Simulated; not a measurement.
**Si2O (singlet): one geometry, many settings**

Aim: run Si2O (singlet) at one geometry under a spread of methods and options, and see what each costs and gives.

Method: the settings change from run to run; program: unnamed code, Gaussian basis.

41 further runs of the same task are left out: 10 for a known fault of the program, 19 that didn't finish, 12 set aside as unsound or not needed.

## Step 1: The geometry

The geometry is a PBE0/def2-TZVP stationary point (not a proven minimum) of the parent state, kept for this charge and spin.

3 atoms, charge 0, spin multiplicity 1.

Atoms are counted from 1 here; the program's logs count them from 0.

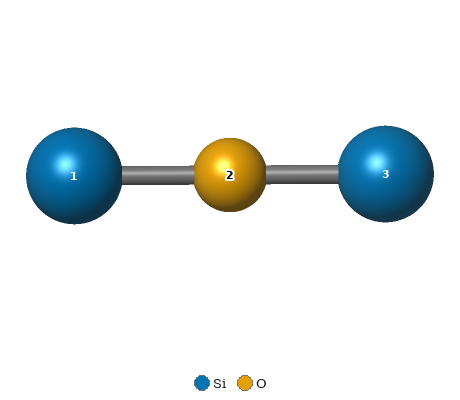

The geometry (silicon blue, oxygen amber); atoms are numbered from 1 in the order of the file.

## Step 2: CCSDT on UHF/STO-3G

in.yaml

```yaml
crystal:
  periodic: [false, false, false]
  atoms:
    - {symbol: Si, position_ang: [0.000000, 0.000000, 1.638100]}
    - {symbol: O, position_ang: [0.000000, 0.000000, 0.000000]}
    - {symbol: Si, position_ang: [0.000000, 0.000000, -1.638100]}
basis:
  gaussian: {orbitals: STO-3G}
magnetization: {spin_polarized: true, initial_magnetization: 0}
correlation: {method: ccsdt, electrons: outside_noble_gas}
scf: {lower_state_search: light}
```

The run is started by

```console
dft run in.yaml --threads 1 --pin off --events-out ev --progress --plain --max-ram 2393MiB
```

Log, shortened:

```text
Functional definition: HF
  name "HF"
  cite "Fock, Z. Phys. 61, 126 (1930) doi:10.1007/BF01340294"
  parent pbe
[...]
394 factors; integrals over basis functions are off by at most 2.5e-8 eV
[...]
mean field -17549.65517191 eV, -644.9379319842 hartree, gradient 1.2e-6 eV, S^2 1.003200; 18 other end points of the search recorded, 0 dependent functions left out
determinant -17549.65517191 eV, -644.9379319842 hartree, with singles and doubles -17552.76093733 eV, -645.0520667582 hartree
determinant -17549.51093278 eV, -644.9326312939 hartree, with singles and doubles -17552.43452973 eV, -645.0400715002 hartree
determinant -17548.58243165 eV, -644.8985095067 hartree, with singles and doubles -17552.87749370 eV, -645.0563501257 hartree
determinant -17546.65505166 eV, -644.8276795986 hartree, with singles and doubles -17551.29832239 eV, -644.9983166504 hartree
determinant -17549.65517191 eV, -644.9379319842 hartree, with singles and doubles -17552.89315325 eV, -645.0569256035 hartree
determinant -17549.51093278 eV, -644.9326312939 hartree, with singles and doubles -17552.56430623 eV, -645.0448406987 hartree
determinant -17548.58243165 eV, -644.8985095067 hartree, with singles and doubles -17552.96196189 eV, -645.0594542745 hartree
11 core orbitals not correlated: weight in the atoms' cores, before any rotation towards them, 1.000 or more for the frozen orbitals, at most 0.000 for the correlated occupied ones
reference -17548.58243165 eV, -644.8985095067 hartree; 7, 7 occupied and 5, 5 virtual orbitals, 394 factors
second order -3.81829069 eV of doubles, -0.00000000 eV of singles
cycle   1  -3.72896653 eV  change   -3.5e-1 eV  update   1.3e-1
[...]
cycle  26  -5.02484747 eV  change    1.7e-6 eV  update   3.1e-7
WARN: the results are in doubt because among natural orbitals full CI differs from the method by +0.548 eV
Total energy: -17553.60727912 eV, -645.0831692452 hartree
In doubt: among natural orbitals full CI differs from the method by +0.548 eV
```

Wall time 2.7 s (1 thread of Arm Neoverse V2, shared host).

From the report: ⟨S²⟩ of the determinant 1.110 (pure singlet: 0.00); correlation -5.0248 eV; T1 0.036; largest double amplitude 0.99. The determinant is far from a pure spin state, so its energy mixes those of several spin states (harmless only where they are near-degenerate, as at dissociation). Mind the lines of doubt at the end of the log.

## Step 3: BCCD(T) on RHF/cc-pVDZ

in.yaml

```yaml
crystal:
  periodic: [false, false, false]
  atoms:
    - {symbol: Si, position_ang: [0.000000, 0.000000, 1.638100]}
    - {symbol: O, position_ang: [0.000000, 0.000000, 0.000000]}
    - {symbol: Si, position_ang: [0.000000, 0.000000, -1.638100]}
basis:
  gaussian: {orbitals: cc-pVDZ}
magnetization: {spin_polarized: false}
correlation: {method: bccd_t, electrons: outside_noble_gas}
accuracy: high
```

The command is unchanged.

Log, shortened:

```text
Functional definition: HF
  name "HF"
  cite "Fock, Z. Phys. 61, 126 (1930) doi:10.1007/BF01340294"
  parent pbe
[...]
979 factors; integrals over basis functions are off by at most 3.1e-9 eV
[...]
mean field -17758.63811227 eV, -652.6179133885 hartree, gradient 1.5e-8 eV, S^2 0.000000; 2 other end points of the search recorded, 0 dependent functions left out; unrestricted orbitals would lower it
[...]
determinant -17758.63811227 eV, -652.6179133885 hartree, with singles and doubles -17769.13025775 eV, -653.0034926231 hartree
determinant -17756.52638280 eV, -652.5403087619 hartree, with singles and doubles -17767.47086781 eV, -652.9425111678 hartree
unrestricted determinant -17760.55951702 eV, -652.6885237110 hartree, S^2 1.0361
11 core orbitals not correlated: weight in the atoms' cores, before any rotation towards them, 1.000 or more for the frozen orbitals, at most 0.000 for the correlated occupied ones
reference -17758.63811227 eV, -652.6179133885 hartree; 7, 7 occupied and 32, 32 virtual orbitals, 979 factors
second order -9.73731288 eV of doubles, -0.00000000 eV of singles
cycle   1  -9.75963247 eV  change   -6.4e-1 eV  update   1.3e-1
[...]
cycle  29  -10.46595448 eV  change   5.4e-10 eV  update  9.2e-10
perturbative correction -0.64769529 eV, -0.0238023630 hartree
WARN: these amplitudes may be one of several solutions (largest doubles amplitude 0.37, level shift 1.74 eV)
Total energy: -17769.75176204 eV, -653.0263324846 hartree
```

It took 6 s on 1 thread of Arm Neoverse V2, shared host.

From the report: correlation -11.1136 eV; largest double amplitude 0.37. The report flags that the cluster equations may have other roots.

## Step 4: NEVPT4(SD)(8,4)/STO-3G

in.yaml

```yaml
crystal:
  periodic: [false, false, false]
  atoms:
    - {symbol: Si, position_ang: [0.000000, 0.000000, 1.638100]}
    - {symbol: O, position_ang: [0.000000, 0.000000, 0.000000]}
    - {symbol: Si, position_ang: [0.000000, 0.000000, -1.638100]}
basis:
  gaussian: {orbitals: STO-3G, point_charges: [{charge: -0.50, position_ang: [3.223, -0.881, -0.326]}]}
correlation: {method: fic_nevpt4_sd, electrons: valence, active_space: {window: {electrons: 8, orbitals: 4}}}
```

Same command.

Log, shortened:

```text
Functional definition: HF
  name "HF"
  cite "Fock, Z. Phys. 61, 126 (1930) doi:10.1007/BF01340294"
  parent pbe
[...]
262 factors; integrals over basis functions are off by at most 2.9e-5 eV
[...]
mean field -17547.77449851 eV, -644.8688185116 hartree, gradient 1.8e-6 eV, S^2 0.000000; 5 other end points of the search recorded, 0 dependent functions left out; unrestricted orbitals would lower it
reference -17547.77449851 eV, -644.8688185116 hartree; 18, 18 occupied and 5, 5 virtual orbitals, 262 factors
state -17547.77449851 eV, -644.8688185116 hartree
state -17547.77449851 eV, -644.8688185116 hartree; corrected -17552.66612013 eV, -645.0485822903 hartree
WARN: 4 active orbitals are nearly empty or full. The corrections depend on them more than the energy does, and are more stable in an active space without them
Total energy: -17552.66612013 eV, -645.0485822903 hartree
```

Run time: 0.3 s. Hardware: 1 thread of Arm Neoverse V2, shared host.

From the report: 1 determinant; active occupations 2.00, 2.00, 2.00, 2.00. The report marks this result as in doubt.

## Step 5: HF/def2-mTZVP

in.yaml

```yaml
crystal:
  periodic: [false, false, false]
  atoms:
    - {symbol: Si, position_ang: [0.000000, 0.000000, 1.638100]}
    - {symbol: O, position_ang: [0.000000, 0.000000, 0.000000]}
    - {symbol: Si, position_ang: [0.000000, 0.000000, -1.638100]}
basis:
  gaussian: {orbitals: def2-mTZVP}
magnetization: {spin_polarized: false}
hamiltonian: {xc: hf}
scf: {lower_state_search: off}
output: {orbitals: {seedname: orbitals}}
```

The command is unchanged.

Log:

```text
Functional definition: HF
  name "HF"
  cite "Fock, Z. Phys. 61, 126 (1930) doi:10.1007/BF01340294"
  parent pbe
  exchange = exact_x
  correlation = 0
these checks for a lower state are left out or cut short: stability, starts, cluster_reference, orbital_swaps, neighbouring_geometries, increment
572 factors; integrals over basis functions are off by at most 8.4e-4 eV
mean field evaluation 1: about -17757.5571 eV, gradient 3.5e1 eV
mean field evaluation 2: about -17757.5669 eV, gradient 3.5e1 eV
mean field evaluation 4: about -17759.7850 eV, gradient 2.2e0 eV
mean field evaluation 8: about -17759.8109 eV, gradient 9.9e-2 eV
mean field -17759.81096911 eV, -652.6610150825 hartree, gradient 1.3e-6 eV, S^2 0.000000; 0 other end points of the search recorded, 0 dependent functions left out
reference -17759.81096911 eV, -652.6610150825 hartree; 18, 18 occupied and 50, 50 virtual orbitals, 572 factors
Total energy: -17759.81096911 eV, -652.6610150825 hartree
Checks for a lower state left out: stability, starts, cluster_reference, orbital_swaps, neighbouring_geometries, increment
```

It took 0.33 s on 1 thread of Arm Neoverse V2, shared host.

## Step 6: BCCD(T) on RHF/cc-pVDZ

in.yaml, as its differences from that of step 5:

```diff
@@ -7,6 +7,4 @@
 basis:
-  gaussian: {orbitals: def2-mTZVP}
+  gaussian: {orbitals: cc-pVDZ}
 magnetization: {spin_polarized: false}
-hamiltonian: {xc: hf}
-scf: {lower_state_search: off}
-output: {orbitals: {seedname: orbitals}}
+correlation: {method: bccd_t, electrons: all}
```

Launched as before.

Log, shortened:

```text
Functional definition: HF
  name "HF"
  cite "Fock, Z. Phys. 61, 126 (1930) doi:10.1007/BF01340294"
  parent pbe
[...]
501 factors; integrals over basis functions are off by at most 4.9e-4 eV
[...]
mean field -17758.63802381 eV, -652.6179101380 hartree, gradient 3.4e-6 eV, S^2 0.000000; 2 other end points of the search recorded, 0 dependent functions left out; unrestricted orbitals would lower it
[...]
determinant -17758.63802381 eV, -652.6179101380 hartree, with singles and doubles -17769.52043276 eV, -653.0178312905 hartree
determinant -17756.52627602 eV, -652.5403048381 hartree, with singles and doubles -17767.86091386 eV, -652.9568450955 hartree
unrestricted determinant -17760.55938794 eV, -652.6885189673 hartree, S^2 1.0361
reference -17758.63802381 eV, -652.6179101380 hartree; 18, 18 occupied and 32, 32 virtual orbitals, 501 factors
second order -10.16639417 eV of doubles, -0.00000000 eV of singles
cycle   1  -10.15831104 eV  change   -6.2e-1 eV  update   1.3e-1
[...]
cycle  14  -10.85601453 eV  change    4.5e-6 eV  update   5.4e-6
perturbative correction -0.66503349 eV, -0.0244395300 hartree
WARN: these amplitudes may be one of several solutions (largest doubles amplitude 0.37, level shift 1.74 eV)
Total energy: -17770.15907183 eV, -653.0413008434 hartree
```

Run time: 5.5 s. Hardware: 1 thread of Arm Neoverse V2, shared host.

From the report: correlation -11.5210 eV; largest double amplitude 0.37. The report flags that the cluster equations may have other roots.

## Step 7: CCSD(T) on RHF/cc-pVDZ

in.yaml, as its differences from that of step 6:

```diff
@@ -9,2 +9,4 @@
 magnetization: {spin_polarized: false}
-correlation: {method: bccd_t, electrons: all}
+correlation: {method: ccsd_t, electrons: all}
+accuracy: high
+scf: {lower_state_search: light}
```

Same command.

Log, shortened:

```text
Functional definition: HF
  name "HF"
  cite "Fock, Z. Phys. 61, 126 (1930) doi:10.1007/BF01340294"
  parent pbe
[...]
979 factors; integrals over basis functions are off by at most 3.1e-9 eV
[...]
mean field -17758.63811227 eV, -652.6179133885 hartree, gradient 1.5e-8 eV, S^2 0.000000; 2 other end points of the search recorded, 0 dependent functions left out; unrestricted orbitals would lower it
[...]
determinant -17758.63811227 eV, -652.6179133885 hartree, with singles and doubles -17769.52056930 eV, -653.0178363083 hartree
determinant -17756.52638280 eV, -652.5403087619 hartree, with singles and doubles -17767.86105916 eV, -652.9568504352 hartree
unrestricted determinant -17760.55951702 eV, -652.6885237110 hartree, S^2 1.0361
reference -17758.63811227 eV, -652.6179133885 hartree; 18, 18 occupied and 32, 32 virtual orbitals, 979 factors
second order -10.16646357 eV of doubles, -0.00000000 eV of singles
cycle   1  -10.13910567 eV  change   -6.0e-1 eV  update   1.3e-1
[...]
cycle  28  -10.88569225 eV  change   -1.3e-9 eV  update   1.0e-9
perturbative correction -0.62700434 eV, -0.0230419844 hartree
WARN: these amplitudes may be one of several solutions (largest doubles amplitude 0.37, level shift 1.74 eV)
Total energy: -17770.15080886 eV, -653.0409971847 hartree
```

It took 8.5 s on 1 thread of Arm Neoverse V2, shared host.

From the report: correlation -11.5127 eV; T1 0.012; largest double amplitude 0.37. The report flags that the cluster equations may have other roots.

## Step 8: HF/cc-pVDZ

in.yaml, as its differences from that of step 7:

```diff
@@ -9,4 +9,4 @@
 magnetization: {spin_polarized: false}
-correlation: {method: ccsd_t, electrons: all}
-accuracy: high
+hamiltonian: {xc: hf}
 scf: {lower_state_search: light}
+output: {forces: true, orbitals: {seedname: orbitals}}
```

Same command.

Log, shortened:

```text
Functional definition: HF
  name "HF"
  cite "Fock, Z. Phys. 61, 126 (1930) doi:10.1007/BF01340294"
  parent pbe
[...]
501 factors; integrals over basis functions are off by at most 4.9e-4 eV
[...]
mean field -17758.63802381 eV, -652.6179101380 hartree, gradient 9.4e-6 eV, S^2 0.000000; 0 other end points of the search recorded, 0 dependent functions left out
[...]
reference -17758.63802381 eV, -652.6179101380 hartree; 18, 18 occupied and 32, 32 virtual orbitals, 501 factors
Total energy: -17758.63802381 eV, -652.6179101380 hartree
Atom 0 at     0.000000     0.000000     1.638100 Å, force     0.000000     0.000000     0.619742 eV/Å
Atom 1 at     0.000000     0.000000     0.000000 Å, force    -0.000000    -0.000000    -0.000000 eV/Å
Atom 2 at     0.000000     0.000000    -1.638100 Å, force    -0.000000     0.000000    -0.619742 eV/Å
Dipole moment:     0.000000    -0.000000    -0.000000 e Å
```

It took 0.42 s on 1 thread of Arm Neoverse V2, shared host.

## Step 9: CCSD on UHF/def2-SVP

in.yaml

```yaml
crystal:
  periodic: [false, false, false]
  atoms:
    - {symbol: Si, position_ang: [0.000000, 0.000000, 1.638100]}
    - {symbol: O, position_ang: [0.000000, 0.000000, 0.000000]}
    - {symbol: Si, position_ang: [0.000000, 0.000000, -1.638100]}
basis:
  gaussian: {orbitals: def2-SVP, fitting: {mean_field: def2-universal-jkfit}}
magnetization: {spin_polarized: true, initial_magnetization: 0}
correlation: {method: ccsd, electrons: valence}
```

The command is unchanged.

Log, shortened:

```text
Functional definition: HF
  name "HF"
  cite "Fock, Z. Phys. 61, 126 (1930) doi:10.1007/BF01340294"
  parent pbe
[...]
333 factors; integrals over basis functions are off by at most 9.6e-2 eV
[...]
mean field -17753.85852994 eV, -652.4422669776 hartree, gradient 9.0e-7 eV, S^2 1.032201; 23 other end points of the search recorded, 0 dependent functions left out
determinant -17753.85852994 eV, -652.4422669776 hartree, with singles and doubles -17762.73661534 eV, -652.7685305985 hartree
determinant -17753.76039032 eV, -652.4386604134 hartree, with singles and doubles -17762.60019215 eV, -652.7635171386 hartree
determinant -17752.73813434 eV, -652.4010931988 hartree, with singles and doubles -17762.54551536 eV, -652.7615078037 hartree
determinant -17751.68674939 eV, -652.3624555148 hartree, with singles and doubles -17761.65766106 eV, -652.7288797599 hartree
[...]
determinant -17753.85852994 eV, -652.4422669776 hartree, with singles and doubles -17762.74562747 eV, -652.7688617880 hartree
determinant -17753.76039032 eV, -652.4386604134 hartree, with singles and doubles -17762.60601767 eV, -652.7637312226 hartree
determinant -17752.73813434 eV, -652.4010931988 hartree, with singles and doubles -17762.54657107 eV, -652.7615466005 hartree
determinant -17751.92691072 eV, -652.3712812809 hartree, with singles and doubles -17762.34130267 eV, -652.7540031256 hartree
11 core orbitals not correlated: weight in the atoms' cores, before any rotation towards them, 1.000 or more for the frozen orbitals, at most 0.000 for the correlated occupied ones
reference -17753.85852994 eV, -652.4422669776 hartree; 7, 7 occupied and 32, 32 virtual orbitals, 333 factors
second order -8.05742934 eV of doubles, -0.00000000 eV of singles
cycle   1  -8.88710115 eV  change   -3.6e-6 eV  update   5.3e-6
Total energy: -17762.74563109 eV, -652.7688619211 hartree
```

It took 11 s on 1 thread of Arm Neoverse V2, shared host.

From the report: ⟨S²⟩ of the determinant 1.032 (pure singlet: 0.00); correlation -8.8871 eV; T1 0.035; largest double amplitude 0.09. The determinant is far from a pure spin state, so its energy mixes those of several spin states (harmless only where they are near-degenerate, as at dissociation).

## Step 10: CCSDT(Q)/B/STO-3G

in.yaml

```yaml
crystal:
  periodic: [false, false, false]
  atoms:
    - {symbol: Si, position_ang: [0.000000, 0.000000, 1.638100]}
    - {symbol: O, position_ang: [0.000000, 0.000000, 0.000000]}
    - {symbol: Si, position_ang: [0.000000, 0.000000, -1.638100]}
basis:
  gaussian: {orbitals: STO-3G}
magnetization: {spin_polarized: true, initial_magnetization: 0}
hamiltonian: {xc: {name: PBE}}
correlation: {method: ccsdt_q_b, electrons: outside_noble_gas}
scf: {lower_state_search: off}
output: {forces: true}
```

The command is unchanged.

Log, shortened:

```text
Functional definition: PBE
  name "PBE"
  cite "Perdew, Burke & Ernzerhof, Phys. Rev. Lett. 77, 3865 (1996) doi:10.1103/PhysRevLett.77.3865"
  parent pbe
[...]
394 factors; integrals over basis functions are off by at most 2.5e-8 eV
[...]
mean field -17576.82314405 eV, -645.9363365453 hartree, gradient 1.1e-6 eV, S^2 1.004559; 1 other end points of the search recorded, 0 dependent functions left out
11 core orbitals not correlated: weight in the atoms' cores, before any rotation towards them, 0.999 or more for the frozen orbitals, at most 0.000 for the correlated occupied ones
reference -17547.91004956 eV, -644.8737999209 hartree; 7, 7 occupied and 5, 5 virtual orbitals, 394 factors
second order -4.71198904 eV of doubles, -0.38491566 eV of singles
cycle   1  -4.25251748 eV  change   -8.7e-2 eV  update   1.5e-1
[...]
cycle  27  -5.57592971 eV  change    1.3e-6 eV  update   3.0e-7
perturbative correction 0.05311895 eV, 0.0019520853 hartree
WARN: these amplitudes may be one of several solutions (largest doubles amplitude 1.13, level shift 3.68 eV)
[...]
Total energy: -17553.43286032 eV, -645.0767594727 hartree
Atom 0 at     0.000000     0.000000     1.638100 Å, force     0.000000     0.000000    -0.473211 eV/Å
Atom 1 at     0.000000     0.000000     0.000000 Å, force    -0.000000    -0.000000     0.000000 eV/Å
Atom 2 at     0.000000     0.000000    -1.638100 Å, force     0.000000     0.000000     0.473211 eV/Å
Dipole moment:     0.000000    -0.000000     0.000000 e Å
Checks for a lower state left out: starts, cluster_reference, orbital_swaps, neighbouring_geometries, increment
```

Run time: 26 s. Hardware: 1 thread of Arm Neoverse V2, shared host; peak memory 0.46 GiB.

From the report: ⟨S²⟩ of the determinant 1.005 (pure singlet: 0.00); correlation -5.5228 eV; T1 0.007; largest double amplitude 1.13. The determinant is far from a pure spin state, so its energy mixes those of several spin states (harmless only where they are near-degenerate, as at dissociation). The orbitals are Kohn-Sham ones, so correlation energy and T1 don't compare with those on Hartree-Fock orbitals. The report flags that the cluster equations may have other roots.

## Step 11: All runs side by side

 † marks a result that the program doubts.

```tsv
level	correlated	functions	energy (eV)	time
CCSDT on UHF/STO-3G †	outside noble gas	23	-17553.6073	2.7 s
BCCD(T) on RHF/cc-pVDZ †	outside noble gas	50	-17769.7518	6 s
NEVPT4(SD)(8,4)/STO-3G (beside a point charge) †	valence	23	-17552.6661	0.3 s
HF/def2-mTZVP		68	-17759.8110	0.33 s
BCCD(T) on RHF/cc-pVDZ †	all	50	-17770.1591	5.5 s
CCSD(T) on RHF/cc-pVDZ †	all	50	-17770.1508	8.5 s
HF/cc-pVDZ		50	-17758.6380	0.42 s
CCSD on UHF/def2-SVP	valence	50	-17762.7456	11 s
CCSDT(Q)/B/STO-3G (on PBE orbitals) †	outside noble gas	23	-17553.4329	26 s
```

## Step 12: What came out

| quantity | value |
| --- | --- |
| runs | 9 |
| quickest | NEVPT4(SD)(8,4)/STO-3G (beside a point charge) †, 0.3 s |
| slowest | CCSDT(Q)/B/STO-3G (on PBE orbitals) †, 26 s |

Total energies in different bases, with other cores or another treatment of relativity can't be set against each other. CCSDT(Q)/B/STO-3G (on PBE orbitals) † took 87 times as long as NEVPT4(SD)(8,4)/STO-3G (beside a point charge) †; the jobs differ in more than the method.
